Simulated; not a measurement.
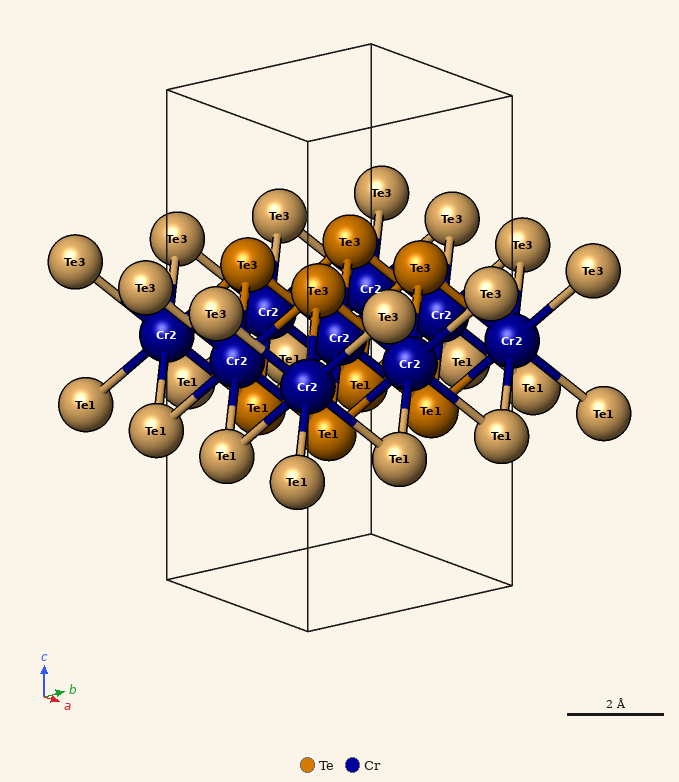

**Figure 1.** The starting structure (ball-and-stick view of the 2 × 2 repeat of the cell, with the vacuum cut short, seen slightly off an axis; neighbours outside the cell are drawn fainter; atoms are numbered from 1 in the order of the input). Near neighbours in the crystal (not all of them lie inside the picture): Te has 3 Cr at 2.68 Å; Cr has 6 Te at 2.68 Å.

Geometry relaxation, with input and output: CrTe2 (part 1 of 3)

CrTe2 (slab, 3 atoms in the cell), computed with DFT r2SCAN, scalar-relativistic, plane waves, PAW, spin-polarised.

The structure derives from a Materials Project entry. Figures and captions count atoms from 1; the log counts them from 0 in places.

### The program's output
```
Engine: dft, x86_64-unknown-linux-gnu
Pseudopotentials: kind: paw
Pseudopotential: Te, paw, valence charge 16, recommended cutoff 500 eV (meta_gga), Te.paw
Pseudopotential: Cr, paw, valence charge 14, recommended cutoff 500 eV (meta_gga), Cr.paw
Functional definition: r2SCAN
  parameter k0 = 0.174
  parameter k1 = 0.065
  parameter a1 = 4.9479
  exchange = r2scan_x(k0 = k0, k1 = k1, a1 = a1)
  correlation = r2scan_c
Crystal: 3 atoms, lattice volume = 365.984 Å³
Basis set: ecut = 500 eV, 9429 PW (Γ), exchange–correlation on 108×108×960 points (64 copies of the dense FFT grid, shifted against one another)
Bands: 30, of which v1, the nominal top of the filled ones, is band 23 counted from 1 (22 counted from 0)
Symmetry: 12 space group operations
Space group: P-3m1 (ITA 164), of the structure as read, at distance tolerance 7.2e-5 Å
Magnetic group: BNS 164.85 (UNI 1315), of the structure as read, at distance tolerance 7.2e-5 Å
k-points: 27 of 225
Non-local potential: Te, projectors of the file, l = 0: 2, l = 1: 2, l = 2: 2, l = 3: 2
Non-local potential: Cr, projectors of the file, l = 0: 3, l = 1: 2, l = 2: 3, l = 3: 1
PAW form: soft (Blöchl's): semilocal exchange-correlation on the pseudo side does not see the compensation charge
PAW frozen core: Te, regenerated for the run's functional (the file was generated under x = pbe(κ = 0.804, μ = 0.2195149727645171), c = pbe(β = 0.06672455060314922))
PAW frozen core: Cr, regenerated for the run's functional (the file was generated under x = pbe(κ = 0.804, μ = 0.2195149727645171), c = pbe(β = 0.06672455060314922))
PAW one-centre angular grid: Te, 590 points (default); XC on 160 Gauss nodes
PAW one-centre angular grid: Cr, 590 points (default); XC on 160 Gauss nodes
Initial density: superposition of atomic densities (neutral atoms: chi_scale 0, normalization atom)
Starting moments: Σ|m| = 3.17 μB on 3 of 3 sites
Initial wavefunctions: pseudopotential atomic-orbital guess
Functional: x = r2scan, c = r2scan; τ floored in thin density (d = 2e-4 eV/Å³)
SCF iter   1: F=—  HF=-17373.108531 eV  |F-HF|=—  |Δ(HF+E_count)|=         —  Δρ=1.58e-2 (↑1.46e-2 ↓1.58e-2)  dr2=3.24e0  dr2_τ=1.56e-2  dr2_m=7.73e-2  M=2.372 μB ∫|m|=3.132 μB  β_m=1.00  ethr=3.10e-3  ⟨swp⟩=16.4  Hψ=11940  notcnv=0
Mixer restart at iter 1: flushing history
preconditioner: auto → LDOS  [metal: Δε(μ)=0.007 eV  Ē_g=8.416 eV  σ=0.100 eV  W_gap=0.04  n_scr=18 (ndim 8)  ℏωp=8.2 eV  f_vac=0.761  D(μ)=2.71/eV (n_scr^D=10)]
spin=Collinear: LDOS preconditioning applied to the charge; magnetization (m = ρ↑ − ρ↓) channel mixes plain (no charge-response kernel on spin).
SCF iter   2: F=—  HF=-17372.979178 eV  |F-HF|=—  |Δ(HF+E_count)|=   1.29e-1  Δρ=1.01e-2 (↑5.32e-3 ↓1.01e-2)  dr2=8.80e-1  dr2_τ=5.00e-3  dr2_m=3.97e-2  M=2.449 μB ∫|m|=3.302 μB  β_m=1.00  ethr=3.10e-3  ⟨swp⟩=3.2  Hψ=3905  notcnv=0  defer=122  κ⁻¹=1.0e0(r=1)
SCF iter   3: F=—  HF=-17373.112866 eV  |F-HF|=—  |Δ(HF+E_count)|=   1.34e-1  Δρ=2.40e-3 (↑2.24e-3 ↓2.40e-3)  dr2=6.81e-2  dr2_τ=6.92e-4  dr2_m=1.20e-3  M=2.499 μB ∫|m|=3.416 μB  β_m=1.00  ethr=1.91e-3  ⟨swp⟩=3.3  Hψ=3306  notcnv=0  defer=122  κ⁻¹=6.7e-2(r=2)
SCF iter   4: F=—  HF=-17373.237517 eV  |F-HF|=—  |Δ(HF+E_count)|=         —  Δρ=2.73e-3 (↑2.73e-3 ↓1.98e-3)  dr2=1.16e-2  dr2_τ=6.28e-4  dr2_m=1.30e-2  M=2.536 μB ∫|m|=3.614 μB  β_m=1.00  ethr=1.48e-4  ⟨swp⟩=3.3  Hψ=3351  notcnv=0  defer=122  κ⁻¹=6.7e-2(r=2)
SCF iter   5: F=—  HF=-17373.252326 eV  |F-HF|=—  |Δ(HF+E_count)|=   1.48e-2  Δρ=1.07e-3 (↑1.07e-3 ↓8.21e-4)  dr2=4.22e-3  dr2_τ=1.35e-4  dr2_m=8.16e-4  M=2.530 μB ∫|m|=3.679 μB  β_m=1.00  ethr=2.53e-5  ⟨swp⟩=2.9  Hψ=3421  notcnv=0  defer=122  κ⁻¹=2.5e-3(r=3)
SCF iter   6: F=—  HF=-17373.262741 eV  |F-HF|=—  |Δ(HF+E_count)|=   1.04e-2  Δρ=3.71e-4 (↑3.71e-4 ↓3.50e-4)  dr2=7.64e-4  dr2_τ=2.91e-5  dr2_m=5.88e-5  M=2.524 μB ∫|m|=3.725 μB  β_m=1.00  ethr=9.17e-6  ⟨swp⟩=3.0  Hψ=3576  notcnv=0  defer=122  κ⁻¹=2.1e-4(r=4)
SCF iter   7: F=—  HF=-17373.267031 eV  |F-HF|=—  |Δ(HF+E_count)|=   4.29e-3  Δρ=1.57e-4 (↑1.54e-4 ↓1.57e-4)  dr2=1.06e-4  dr2_τ=4.43e-6  dr2_m=2.05e-5  M=2.529 μB ∫|m|=3.718 μB  β_m=1.00  ethr=1.66e-6  ⟨swp⟩=3.1  Hψ=3338  notcnv=0  defer=122  κ⁻¹=5.4e-5(r=5)
SCF iter   8: F=—  HF=-17373.267982 eV  |F-HF|=—  |Δ(HF+E_count)|=   9.51e-4  Δρ=6.61e-5 (↑6.61e-5 ↓5.27e-5)  dr2=9.89e-6  dr2_τ=5.95e-7  dr2_m=3.45e-6  M=2.535 μB ∫|m|=3.701 μB  β_m=1.00  ethr=2.31e-7  ⟨swp⟩=3.4  Hψ=3472  notcnv=0  defer=122  κ⁻¹=5.2e-6(r=6)
SCF iter   9: F=—  HF=-17373.268014 eV  |F-HF|=—  |Δ(HF+E_count)|=   3.12e-5  Δρ=2.75e-5 (↑2.59e-5 ↓2.75e-5)  dr2=1.87e-6  dr2_τ=1.67e-7  dr2_m=6.88e-7  M=2.537 μB ∫|m|=3.695 μB  β_m=1.00  ethr=2.15e-8  ⟨swp⟩=3.9  Hψ=3663  notcnv=0  defer=122  κ⁻¹=5.3e-7(r=7)
SCF iter  10: F=—  HF=-17373.268003 eV  |F-HF|=—  |Δ(HF+E_count)|=   1.10e-5  Δρ=1.38e-5 (↑1.11e-5 ↓1.38e-5)  dr2=5.66e-7  dr2_τ=2.91e-8  dr2_m=8.28e-8  M=2.536 μB ∫|m|=3.698 μB  β_m=1.00  ethr=4.08e-9  ⟨swp⟩=3.1  Hψ=3381  notcnv=0  defer=122  κ⁻¹=1.6e-7(r=8)
SCF iter  11: F=—  HF=-17373.268004 eV  |F-HF|=—  |Δ(HF+E_count)|=   1.82e-6  Δρ=2.33e-6 (↑2.33e-6 ↓2.24e-6)  dr2=3.44e-8  dr2_τ=7.24e-10  dr2_m=3.56e-9  M=2.535 μB ∫|m|=3.700 μB  β_m=1.00  ethr=1.23e-9  ⟨swp⟩=3.1  Hψ=3352  notcnv=0  defer=122  κ⁻¹=6.8e-8(r=8)
SCF iter  12: F=—  HF=-17373.268004 eV  |F-HF|=—  |Δ(HF+E_count)|=   6.95e-8  Δρ=1.96e-6 (↑1.96e-6 ↓1.06e-6)  dr2=9.57e-9  dr2_τ=3.96e-10  dr2_m=5.29e-9  M=2.535 μB ∫|m|=3.700 μB  β_m=1.00  ethr=7.47e-11  ⟨swp⟩=3.9  Hψ=3707  notcnv=0  defer=122  κ⁻¹=5.1e-7(r=8)
SCF iter  13: F=—  HF=-17373.268004 eV  |F-HF|=—  |Δ(HF+E_count)|=   1.90e-7  Δρ=9.01e-7 (↑9.01e-7 ↓4.99e-7)  dr2=2.25e-9  dr2_τ=6.90e-11  dr2_m=1.05e-9  M=2.535 μB ∫|m|=3.700 μB  β_m=1.00  ethr=2.08e-11  ⟨swp⟩=2.9  Hψ=3195  notcnv=0  defer=122  κ⁻¹=2.0e-7(r=8)
SCF iter  14: F=-17373.268004 eV  HF=-17373.268004 eV  |F-HF|=6.88e-9  |Δ(HF+E_count)|=   2.01e-8  Δρ=5.49e-7 (↑5.42e-7 ↓5.49e-7)  dr2=1.75e-10  dr2_τ=3.37e-11  dr2_m=8.95e-10  M=2.535 μB ∫|m|=3.699 μB  ethr=4.89e-12  ⟨swp⟩=21.9  Hψ=15934  notcnv=0
SCF 1 converged in 14 iterations: F = -17373.268004 eV  dr2 = 1.75e-10
  greatest PAW one-centre occupation: 1.000 electrons in one spin orbital (limit 2), on the Cr atom at site 1 (counted from 0), in its partial waves of l = 0
relax step   1: F+E_penalty+E_count = -17373.26800409 eV  Δ(F+E_penalty+E_count) = +0.000e0 eV  max|allowed force component| = 2.240e-1 eV/Å  Δτ_max = 0.0000 Å  P = +2.109 N/m  Ω = 365.984 Å³  fix = [c, alpha, beta]  reactions: c +0.000 N/m  (14 SCF iters, dr2 threshold 1.00e-7 eV, accepted)
Crystal: 3 atoms, lattice volume = 379.279 Å³
Basis set: ecut = 500 eV, 9705 PW (Γ), exchange–correlation on 108×108×960 points (64 copies of the dense FFT grid, shifted against one another)
Initial density: handed on by an earlier stage of this run
Starting moments: Σ|m| = 3.17 μB on 3 of 3 sites; this step starts from the density that it was given
Initial wavefunctions: those handed on with the density
iter 1 solved again at ethr=1.37e-5 eV; its pass at ethr=3.10e-3 eV (dr2=6.32e-3 eV) is discarded
SCF iter   1: F=—  HF=-17373.241673 eV  |F-HF|=—  |Δ(HF+E_count)|=         —  Δρ=2.45e-3 (↑2.45e-3 ↓1.39e-3)  dr2=9.02e-3  dr2_τ=1.12e-2  dr2_m=1.18e-2  M=2.545 μB ∫|m|=3.880 μB  β_m=1.00  ethr=1.37e-5  ⟨swp⟩=4.2  Hψ=11954  notcnv=0
eigensolver tolerance schedule calibrated: the retry pair's looser diagonalisation under-reported the residual by θ = 0.30 (0.13/decade); ethr = c·dr2/N_el runs at the constant in force after the calibration composes with the one it found (an armed cap, an earlier calibration), c = 6.2e-2
preconditioner: auto → LDOS  [metal: Δε(μ)=0.057 eV  Ē_g=8.224 eV  σ=0.100 eV  W_gap=0.30  n_scr=18 (ndim 8)  ℏωp=8.1 eV  f_vac=0.765  D(μ)=1.30/eV (n_scr^D=8)]
spin=Collinear: LDOS preconditioning applied to the charge; magnetization (m = ρ↑ − ρ↓) channel mixes plain (no charge-response kernel on spin).
SCF iter   2: F=—  HF=-17373.284523 eV  |F-HF|=—  |Δ(HF+E_count)|=   4.28e-2  Δρ=4.05e-4 (↑3.69e-4 ↓4.05e-4)  dr2=1.23e-3  dr2_τ=2.34e-5  dr2_m=1.85e-4  M=2.551 μB ∫|m|=3.885 μB  β_m=1.00  ethr=1.22e-5  ⟨swp⟩=2.9  Hψ=3763  notcnv=0  κ⁻¹=1.0e0(r=1)
SCF iter   3: F=—  HF=-17373.287901 eV  |F-HF|=—  |Δ(HF+E_count)|=   3.38e-3  Δρ=2.48e-4 (↑2.13e-4 ↓2.48e-4)  dr2=6.12e-4  dr2_τ=5.70e-6  dr2_m=4.58e-6  M=2.553 μB ∫|m|=3.890 μB  β_m=1.00  ethr=1.66e-6  ⟨swp⟩=2.9  Hψ=3307  notcnv=0  κ⁻¹=9.0e-3(r=2)
SCF iter   4: F=—  HF=-17373.290086 eV  |F-HF|=—  |Δ(HF+E_count)|=   2.18e-3  Δρ=1.24e-4 (↑1.24e-4 ↓1.13e-4)  dr2=1.26e-4  dr2_τ=1.19e-6  dr2_m=3.46e-6  M=2.556 μB ∫|m|=3.891 μB  β_m=1.00  ethr=8.25e-7  ⟨swp⟩=2.6  Hψ=3229  notcnv=0  κ⁻¹=2.3e-3(r=3)
SCF iter   5: F=—  HF=-17373.290598 eV  |F-HF|=—  |Δ(HF+E_count)|=   5.12e-4  Δρ=7.56e-5 (↑7.56e-5 ↓4.92e-5)  dr2=3.30e-5  dr2_τ=3.52e-7  dr2_m=3.87e-6  M=2.557 μB ∫|m|=3.885 μB  β_m=1.00  ethr=1.69e-7  ⟨swp⟩=3.0  Hψ=3465  notcnv=0  κ⁻¹=3.9e-4(r=4)
SCF iter   6: F=—  HF=-17373.290707 eV  |F-HF|=—  |Δ(HF+E_count)|=   1.08e-4  Δρ=3.86e-5 (↑3.86e-5 ↓2.32e-5)  dr2=9.57e-6  dr2_τ=1.06e-7  dr2_m=7.69e-7  M=2.559 μB ∫|m|=3.880 μB  β_m=1.00  ethr=4.44e-8  ⟨swp⟩=3.0  Hψ=3404  notcnv=0  κ⁻¹=1.3e-4(r=5)
SCF iter   7: F=—  HF=-17373.290728 eV  |F-HF|=—  |Δ(HF+E_count)|=   2.19e-5  Δρ=1.34e-5 (↑1.03e-5 ↓1.34e-5)  dr2=1.64e-6  dr2_τ=1.70e-8  dr2_m=3.30e-8  M=2.559 μB ∫|m|=3.878 μB  β_m=1.00  ethr=1.29e-8  ⟨swp⟩=3.0  Hψ=3420  notcnv=0  κ⁻¹=7.8e-6(r=6)
SCF iter   8: F=—  HF=-17373.290730 eV  |F-HF|=—  |Δ(HF+E_count)|=   1.60e-6  Δρ=4.22e-6 (↑3.55e-6 ↓4.22e-6)  dr2=7.37e-8  dr2_τ=2.47e-9  dr2_m=1.41e-8  M=2.559 μB ∫|m|=3.879 μB  β_m=1.00  ethr=2.21e-9  ⟨swp⟩=3.1  Hψ=3431  notcnv=0  κ⁻¹=1.2e-6(r=7)
SCF iter   9: F=-17373.290730 eV  HF=-17373.290730 eV  |F-HF|=4.80e-8  |Δ(HF+E_count)|=   2.39e-7  Δρ=1.42e-6 (↑1.42e-6 ↓1.37e-6)  dr2=1.09e-8  dr2_τ=3.80e-10  dr2_m=6.17e-10  M=2.559 μB ∫|m|=3.879 μB  ethr=9.94e-11  ⟨swp⟩=15.9  Hψ=15713  notcnv=0
SCF 2 converged in 9 iterations: F = -17373.290730 eV  dr2 = 1.09e-8
relax step   2: F+E_penalty+E_count = -17373.29073028 eV  Δ(F+E_penalty+E_count) = -2.273e-2 eV  max|allowed force component| = 2.168e-1 eV/Å  Δτ_max = 0.0306 Å  P = -0.184 N/m  Ω = 379.279 Å³  energy of the carried Pulay correction = -6.455e-4 eV  fix = [c, alpha, beta]  reactions: c -0.000 N/m  (9 SCF iters, dr2 threshold 3.00e-7 eV, accepted)
Crystal: 3 atoms, lattice volume = 384.260 Å³
Basis set: ecut = 500 eV, 9789 PW (Γ), exchange–correlation on 108×108×960 points (64 copies of the dense FFT grid, shifted against one another)
iter 1 solved again at ethr=4.80e-6 eV; its pass at ethr=3.10e-3 eV (dr2=2.21e-3 eV) is discarded
```

The r2SCAN cell relaxation behind this (3 atoms in its input) took 3.7 min (wall time) on 2 threads of Intel Xeon Platinum 8488C (Sapphire Rapids), with a peak memory of 1.9 GiB. Launch command: `dft run input.yaml --threads 2 --pin off --max-ram 5120MiB --backend cpu --events-out ev --progress --plain --runs-dir out`. The host was shared with other jobs. The program was a development build.
